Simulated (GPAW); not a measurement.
The K K edge of atom 2 in KBiO3 (Pm-3m), with 12 O at 3.03 Å (cuboctahedral, site symmetry m-3m), was computed in 3 ways: excited-electron core hole (neutral cell), half core hole and no core hole. Program and functional: GPAW, LDA, without spin-orbit coupling, Gaussian full width 0.9 eV up to 4 eV, rising linearly to 3.5 eV at 25 eV; cells of 5 and 10 atoms (the run without a hole in the smaller).

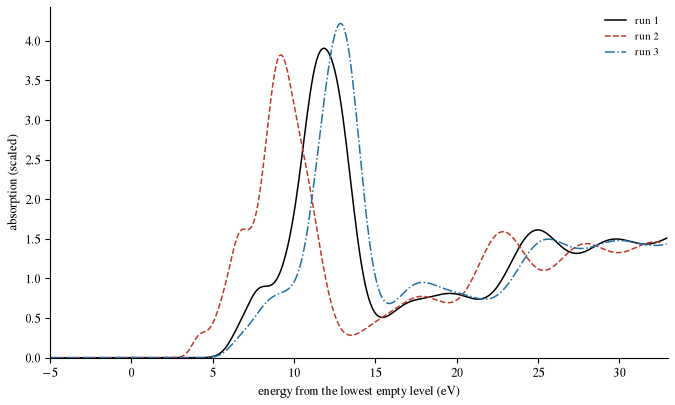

Each run is counted from its own lowest empty level or Fermi level and scaled to a mean of 1 over its first 20 eV.

Which run is which?

Run 1: half core hole (area from −2 to 6 eV 0.1, main maxima 11.8 eV (3.91) and 25.0 eV (1.61)). Run 2: excited-electron core hole (neutral cell) (area from −2 to 6 eV 1.2, main maxima 9.2 eV (3.82), 17.9 eV (0.77), 22.8 eV (1.59) and 28.0 eV (1.44)). Run 3: no core hole (area from −2 to 6 eV 0.1, main maxima 12.9 eV (4.22), 17.9 eV (0.95) and 25.6 eV (1.50)). With each curve scaled to its own mean, the area from −2 to 6 eV with the hole is 1.2 against 0.1, and the centre of weight from −1 to 20 eV moves by -2.6 eV: the hole pulls the absorber's empty states down.

Measured cost of this study's runs, whether or not they are used above (GPAW, LDA, KBiO3, cutoff 500 eV), all on 2 MPI ranks of Arm Neoverse V2, shared host:

| run | atoms | k-mesh | spectrum's k-mesh | empty bands | core hole | wall time |
| --- | --- | --- | --- | --- | --- | --- |
| SCF | 5 | 6×6×6 | – | – | – | 11 s |
| core-level spectrum | 5 | 8×8×8 | 7×7×7 | 50 | – | 37 s |
| core-level spectrum | 10 | 5×5×5 | 7×7×7 | 96 | XCH | 2.3 min |
| core-level spectrum | 10 | 5×5×5 | 7×7×7 | 96 | HCH | 2.3 min |

[Hosts, paths, dates, database ids (printed as entryN), source tags and the programs' standing remarks are cut or masked in the printed files.]

[Lists of maxima count a maximum above −3 eV only where it reaches 4 % of the highest in the window and stands out from its surroundings by 2 % of it (1.5 % where it reaches 55 %); shoulders and weaker maxima are passed over, and of the rest the first, up to two pre-edge ones and the few strongest are named.]
